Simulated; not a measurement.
# Band structure of RbCaH₃

RbCaH₃ (space group Pm3̄m, No. 221), a = 4.547 Å. The plot shows bands computed with PBE (a plane-wave cutoff of 420 eV and 6 × 6 × 6 k-points). Dots are the computed points. Zero is the top of the valence band.

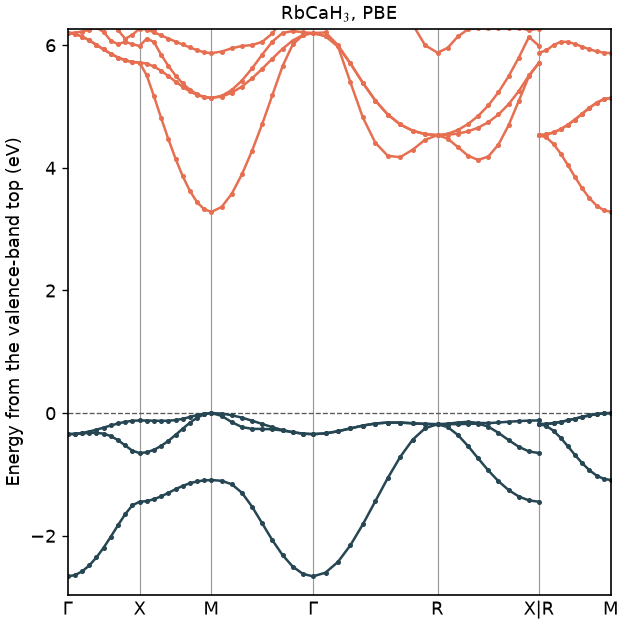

Both band edges lie at M on this path. The smallest gap on the path, 3.28 eV, is a vertical one to within 0.01 eV. The top valence bands (3 of them) reach down to −2.7 eV. PBE as a rule gives too small a gap, so the measured one is probably larger.

| point | highest filled (eV) | lowest empty (eV) | difference (eV) |
| --- | --- | --- | --- |
| Γ | −0.34 | 6.20 | 6.54 |
| X | −0.12 | 5.72 | 5.84 |
| M | 0.00 | 3.28 | 3.28 |
| R | −0.18 | 4.53 | 4.71 |

The run (SCF and bands, PBE, RbCaH3, 5 atoms, k-mesh 6×6×6, cutoff 420 eV) took 9.3 s on 1 × NVIDIA H100 80GB HBM3 (shared by up to 3 runs) with 3 threads of AMD EPYC 7R13 (Zen 3), shared host.
